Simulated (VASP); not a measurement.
# TePt with PBEsol: from relaxation to properties, part 4 of 5

How well does PBEsol reproduce what experiment finds for TePt? The cell is relaxed first, and properties follow on it. The start is a cell from a database of measured crystal structures.

VASP 6.6.1; PBEsol; plane waves and PAW (Te, Pt).

Still holding for the runs below: The k-mesh is coarse for a metal.

So far. Step 8 (Volume scan with PBEsol, volume scale 0.98): The run ends at a pressure of 2.87 GPa, with forces up to 0.26 eV/Å.

The database entry behind the starting cell differs from later determinations by our own check (c about 0.8 % long), so it need not match the best structure at ambient conditions.

### 9. Volume scan with PBEsol, volume scale 1

INCAR reads:

```
SYSTEM = TePt
PREC = Accurate
ENCUT = 400
EDIFF = 1E-06
NELM = 100
ISMEAR = 0
SIGMA = 0.05
LREAL = .FALSE.
ALGO = Normal
GGA = PS
NBANDS = 22
LASPH = .TRUE.
LORBIT = 11
LWAVE = .FALSE.
LCHARG = .FALSE.
KPAR = 4
ISIF = 2
```

POSCAR reads:

```
TePt
1.0
   -3.9543941672      0.0000000000      0.0000000000
    1.9771970836     -3.4246058054      0.0000000000
    1.9771970836      1.1415352685      6.6265692397
Te Pt
2 2
Direct
    0.1974739032      0.0987369516      0.2962108549
    0.8025260968      0.9012630484      0.7037891451
    0.7400761124      0.3700380562      0.1101141686
    0.2599238876      0.6299619438      0.8898858314
```

KPOINTS reads:

```
Automatic mesh
0
Gamma
7 7 7
0 0 0
```

PAW data sets: Te and Pt (PBE family, release 64).

On the command line:

```sh
> mpirun -np 4 vasp_std
```

Log:

```text
[... set-up lines as in an earlier step ...]
 entering main loop
       N       E                     dE             d eps       ncg     rms          rms(c)
DAV:   1     0.141996091083E+03    0.14200E+03   -0.12205E+04  1936   0.104E+03
DAV:   2    -0.168978819854E+02   -0.15889E+03   -0.14889E+03  2348   0.216E+02
DAV:   3    -0.230363201932E+02   -0.61384E+01   -0.60122E+01  2316   0.426E+01
DAV:   4    -0.231243126458E+02   -0.87992E-01   -0.87915E-01  2388   0.568E+00
[...]
DAV:  12    -0.223629505553E+02    0.29959E-06   -0.17240E-05  2298   0.292E-02    0.372E-02
DAV:  13    -0.223629494681E+02    0.10871E-05   -0.22911E-06  1640   0.119E-02    0.129E-02
DAV:  14    -0.223629490369E+02    0.43128E-06   -0.12244E-06  1172   0.714E-03
   1 F= -.22362949E+02 E0= -.22361653E+02  d E =-.259244E-02
```

Elapsed: 14 s, on 4 MPI ranks of Intel Xeon 6975P-C (Granite Rapids), shared host; peak memory 0.85 GiB.

OUTCAR, selected parts (step 9):

```text
  Total        0.0168715      0.0168715      0.0043866      0.0000000      0.0000000      0.0000000
  in kB        0.3012202      0.3012202      0.0783179      0.0000000      0.0000000      0.0000000
  external PRESSURE =       0.2269195 kB  Pullay stress =       0.0000000 kB

 POSITION                                       TOTAL-FORCE (eV/Angst)
 -----------------------------------------------------------------------------------
      0.00000      0.00000      1.96286        -0.000000      0.000000      0.007345
     -0.00000     -2.28307      4.66371         0.000000     -0.000000     -0.007345
     -1.97720     -1.14154      0.72968         0.000000     -0.000000     -0.003117
      1.97720     -1.14154      5.89689        -0.000000      0.000000      0.003117
 -----------------------------------------------------------------------------------
    total drift:                                0.000000      0.000000      0.000000

  FREE ENERGIE OF THE ION-ELECTRON SYSTEM (eV)
  ---------------------------------------------------
  free  energy   TOTEN  =       -22.3629490369 eV

  energy  without entropy=      -22.3603565929  energy(sigma->0) =      -22.36165281

[... 2 parts as in an earlier step ...]

[... 1 further part left out ...]
[key lines of the parts left out:]
E-fermi :   8.3695
```

The pressure falls from 2.87 to 0.02 GPa.

The run ends at a pressure of 0.02 GPa, with forces up to 0.0073 eV/Å.

### 10. Volume scan with PBEsol, volume scale 1.02

INCAR is that of step 9.

POSCAR reads:

```
TePt
1.0
   -3.9805829713      0.0000000000      0.0000000000
    1.9902914856     -3.4472859750      0.0000000000
    1.9902914856      1.1490953250      6.6704550832
Te Pt
2 2
Direct
    0.1974739032      0.0987369516      0.2962108549
    0.8025260968      0.9012630484      0.7037891451
    0.7400761124      0.3700380562      0.1101141686
    0.2599238876      0.6299619438      0.8898858314
```

KPOINTS is that of step 9.

On the command line:

```sh
> mpirun -np 4 vasp_std
```

Log:

```text
[... set-up lines as in an earlier step ...]
 entering main loop
       N       E                     dE             d eps       ncg     rms          rms(c)
DAV:   1     0.138995624253E+03    0.13900E+03   -0.11993E+04  1936   0.104E+03
DAV:   2    -0.167137076712E+02   -0.15571E+03   -0.14557E+03  2374   0.214E+02
DAV:   3    -0.230210294967E+02   -0.63073E+01   -0.62097E+01  2340   0.431E+01
DAV:   4    -0.231113632614E+02   -0.90334E-01   -0.90261E-01  2400   0.576E+00
[...]
DAV:  11    -0.223493093755E+02    0.40185E-04   -0.19566E-04  2260   0.834E-02    0.437E-02
DAV:  12    -0.223493106650E+02   -0.12894E-05   -0.16332E-05  2314   0.270E-02    0.343E-02
DAV:  13    -0.223493100158E+02    0.64918E-06   -0.16204E-06  1466   0.101E-02
   1 F= -.22349310E+02 E0= -.22347927E+02  d E =-.276523E-02
```

Elapsed: 15 s, on 4 MPI ranks; peak memory 0.85 GiB; 40 s of CPU time.

OUTCAR, selected parts (step 10):

```text
  Total       -1.5393560     -1.5393560     -1.1552101     -0.0000000      0.0000000      0.0000000
  in kB      -26.9445041    -26.9445041    -20.2205098     -0.0000000      0.0000000      0.0000000
  external PRESSURE =     -24.7031727 kB  Pullay stress =       0.0000000 kB

 POSITION                                       TOTAL-FORCE (eV/Angst)
 -----------------------------------------------------------------------------------
      0.00000      0.00000      1.97586         0.000000     -0.000000     -0.217411
     -0.00000     -2.29819      4.69459        -0.000000      0.000000      0.217411
     -1.99029     -1.14910      0.73451         0.000000     -0.000000     -0.004640
      1.99029     -1.14910      5.93594        -0.000000      0.000000      0.004640
 -----------------------------------------------------------------------------------
    total drift:                                0.000000      0.000000      0.000000

  FREE ENERGIE OF THE ION-ELECTRON SYSTEM (eV)
  ---------------------------------------------------
  free  energy   TOTEN  =       -22.3493100158 eV

  energy  without entropy=      -22.3465447822  energy(sigma->0) =      -22.34792740

[... 1 part as in an earlier step ...]

[... 2 further parts left out ...]
[key lines of the parts left out:]
E-fermi :   8.0715
```

The pressure falls from 0.02 to -2.47 GPa.

The run ends at a pressure of -2.47 GPa, with forces up to 0.22 eV/Å.

### 11. Volume scan with PBEsol, volume scale 1.04

INCAR is that of step 10.

POSCAR reads:

```
TePt
1.0
   -4.0064316369      0.0000000000      0.0000000000
    2.0032158185     -3.4696715761      0.0000000000
    2.0032158185      1.1565571921      6.7137709403
Te Pt
2 2
Direct
    0.1974739032      0.0987369516      0.2962108549
    0.8025260968      0.9012630484      0.7037891451
    0.7400761124      0.3700380562      0.1101141686
    0.2599238876      0.6299619438      0.8898858314
```

KPOINTS is that of step 10.

On the command line:

```sh
> mpirun -np 4 vasp_std
```

Log:

```text
[... set-up lines as in an earlier step ...]
 entering main loop
       N       E                     dE             d eps       ncg     rms          rms(c)
DAV:   1     0.139149203014E+03    0.13915E+03   -0.11986E+04  1936   0.103E+03
DAV:   2    -0.167863253334E+02   -0.15594E+03   -0.14542E+03  2388   0.210E+02
DAV:   3    -0.229805008169E+02   -0.61942E+01   -0.60846E+01  2332   0.425E+01
DAV:   4    -0.230719301545E+02   -0.91429E-01   -0.91365E-01  2474   0.577E+00
[...]
DAV:  11    -0.223091676646E+02    0.44922E-04   -0.21839E-04  2262   0.872E-02    0.407E-02
DAV:  12    -0.223091704274E+02   -0.27629E-05   -0.16309E-05  2292   0.254E-02    0.309E-02
DAV:  13    -0.223091701754E+02    0.25208E-06   -0.11828E-06  1520   0.847E-03
   1 F= -.22309170E+02 E0= -.22307733E+02  d E =-.287380E-02
```

Elapsed: 14 s, on 4 MPI ranks; peak memory 0.84 GiB.

From OUTCAR (step 11):

```text
  Total       -2.9837238     -2.9837238     -2.2268429      0.0000000     -0.0000000     -0.0000000
  in kB      -51.2220049    -51.2220049    -38.2285242      0.0000000     -0.0000000     -0.0000000
  external PRESSURE =     -46.8908446 kB  Pullay stress =       0.0000000 kB

 POSITION                                       TOTAL-FORCE (eV/Angst)
 -----------------------------------------------------------------------------------
      0.00000      0.00000      1.98869        -0.000000     -0.000000     -0.420953
     -0.00000     -2.31311      4.72508         0.000000      0.000000      0.420953
     -2.00322     -1.15656      0.73928        -0.000000     -0.000000     -0.005298
      2.00322     -1.15656      5.97449         0.000000      0.000000      0.005298
 -----------------------------------------------------------------------------------
    total drift:                                0.000000      0.000000      0.000000

  FREE ENERGIE OF THE ION-ELECTRON SYSTEM (eV)
  ---------------------------------------------------
  free  energy   TOTEN  =       -22.3091701754 eV

  energy  without entropy=      -22.3062963744  energy(sigma->0) =      -22.30773327

[... 1 part as in an earlier step ...]

[... 2 further parts left out ...]
[key lines of the parts left out:]
E-fermi :   7.7853
```

The pressure falls from -2.47 to -4.69 GPa.

The run ends at a pressure of -4.69 GPa, with forces up to 0.42 eV/Å.

### 12. Volume scan with PBEsol, volume scale 1.06

A prediction first. A parabola through the 6 pressures of evenly scaled cells so far, P = 0.02 -134.1 t +368 t² GPa with t = ln(V/V₁) and V₁ the volume at scale 1, gives -6.55 GPa at t = +0.0583.

INCAR is that of step 11.

POSCAR reads:

```
TePt
1.0
   -4.0319509978      0.0000000000      0.0000000000
    2.0159754989     -3.4917719909      0.0000000000
    2.0159754989      1.1639239970      6.7565349655
Te Pt
2 2
Direct
    0.1974739032      0.0987369516      0.2962108549
    0.8025260968      0.9012630484      0.7037891451
    0.7400761124      0.3700380562      0.1101141686
    0.2599238876      0.6299619438      0.8898858314
```

KPOINTS is that of step 11.

On the command line:

```sh
> mpirun -np 4 vasp_std
```

Log:

```text
[... set-up lines as in an earlier step ...]
 entering main loop
       N       E                     dE             d eps       ncg     rms          rms(c)
DAV:   1     0.137205562554E+03    0.13721E+03   -0.12030E+04  1936   0.104E+03
DAV:   2    -0.167905068889E+02   -0.15400E+03   -0.14339E+03  2382   0.210E+02
DAV:   3    -0.229155310177E+02   -0.61250E+01   -0.59992E+01  2346   0.423E+01
DAV:   4    -0.230083405003E+02   -0.92809E-01   -0.92751E-01  2394   0.572E+00
[...]
DAV:  11    -0.222456468450E+02    0.48929E-04   -0.23610E-04  2194   0.903E-02    0.390E-02
DAV:  12    -0.222456504486E+02   -0.36035E-05   -0.16631E-05  2322   0.244E-02    0.285E-02
DAV:  13    -0.222456504842E+02   -0.35666E-07   -0.10288E-06  1430   0.760E-03
   1 F= -.22245650E+02 E0= -.22244220E+02  d E =-.286162E-02
```

It took 14 s on 4 MPI ranks; peak memory 0.83 GiB; 40 s of CPU time.

OUTCAR, selected parts (step 12):

```text
  Total       -4.3149058     -4.3149058     -3.2120275      0.0000000     -0.0000000      0.0000000
  in kB      -72.6769596    -72.6769596    -54.1009237      0.0000000     -0.0000000      0.0000000
  external PRESSURE =     -66.4849476 kB  Pullay stress =       0.0000000 kB

 POSITION                                       TOTAL-FORCE (eV/Angst)
 -----------------------------------------------------------------------------------
      0.00000      0.00000      2.00136         0.000000     -0.000000     -0.605548
     -0.00000     -2.32785      4.75518         0.000000      0.000000      0.605548
     -2.01598     -1.16392      0.74399         0.000000     -0.000000     -0.003583
      2.01598     -1.16392      6.01254        -0.000000      0.000000      0.003583
 -----------------------------------------------------------------------------------
    total drift:                                0.000000      0.000000      0.000000

  FREE ENERGIE OF THE ION-ELECTRON SYSTEM (eV)
  ---------------------------------------------------
  free  energy   TOTEN  =       -22.2456504842 eV

  energy  without entropy=      -22.2427888626  energy(sigma->0) =      -22.24421967

[... 1 part as in an earlier step ...]

[... 2 further parts left out ...]
[key lines of the parts left out:]
E-fermi :   7.5109
```

The pressure falls from -4.69 to -6.65 GPa. The parabola predicted -6.55 GPa, +0.10 GPa off.

### 13. The series together

Times are for 4 MPI ranks of Intel Xeon 6975P-C (Granite Rapids), shared host. The runs compared:

| no. | volume scale | energy above the lowest point (meV/atom) | pressure (GPa) | time | memory (GiB) |
| --- | --- | --- | --- | --- | --- |
| 1 | 0.94 | 38.83 | 9.738 | 14 s | 0.85 |
| 2 | 0.96 | 16.65 | 6.095 | 15 s | 0.84 |
| 3 | 0.98 | 4.07 | 2.873 | 15 s | 0.84 |
| 4 | 1 | 0 | 0.02269 | 14 s | 0.85 |
| 5 | 1.02 | 3.43 | -2.470 | 15 s | 0.85 |
| 6 | 1.04 | 13.48 | -4.689 | 14 s | 0.84 |
| 7 | 1.06 | 29.36 | -6.648 | 14 s | 0.83 |

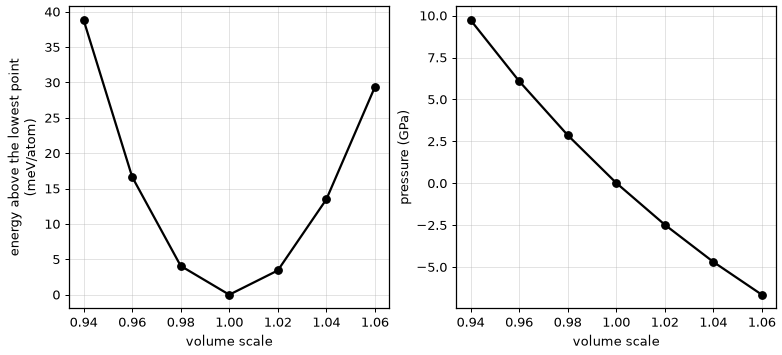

The series as plots.

### 14. Fit for PBEsol

This step: Birch-Murnaghan fit, PBEsol; plane waves and PAW (VASP 6.6.1).

No new run; the numbers come from the runs before.

This step gave:

| Item | Value |
| --- | --- |
| pressure derivative of the bulk modulus | 5.233 |
| r.m.s. error of the fit | 4.56e-6 eV/atom |
| minimum inside the sampled range | yes |
| bulk modulus | 133.4 GPa |
| equilibrium volume of the fit | 22.44 Å³/atom |

Energy above the fitted minimum against volume:

| volume (Å³/atom) | energy above the fitted minimum (eV/atom) |
| --- | --- |
| 21.09 | 0.0388 |
| 21.54 | 0.0166 |
| 21.99 | 0.00407 |
| 22.43 | -2.6e-6 |
| 22.88 | 0.00343 |
| 23.33 | 0.0135 |
| 23.78 | 0.0294 |

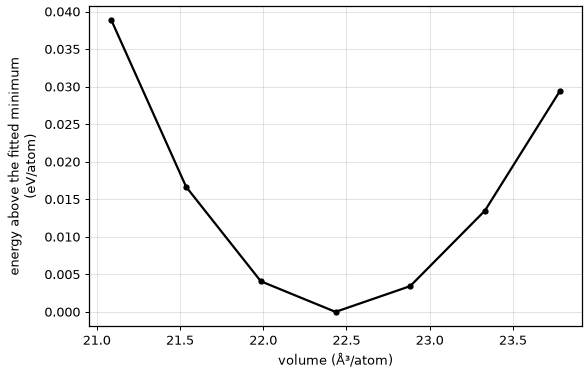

Energy above the fitted minimum against volume.

The fitted volume lies +0.04 % from the relaxed one. The atoms bear forces along the scan, since they were held; freeing them would lower the modulus.

[end of part 4 of 5]

[Lines on the potential files, build, host, timing and source positions are cut from VASP's logs without a mark.]

[Logs are printed without paths, hosts, clocks, repeated set-up lines and the standing remarks that a program may print on its own settings, such as how far it seeks lower states.]

[Hosts, paths, dates, database ids (printed as entryN), source tags and the programs' standing remarks are cut or masked in the printed files.]

[A measured line is paired with the nearest computed mode of its activity, which favours agreement.]

[In band tables of VASP the shares of atoms and orbitals are scaled to a sum of 1 inside the atoms' spheres.]
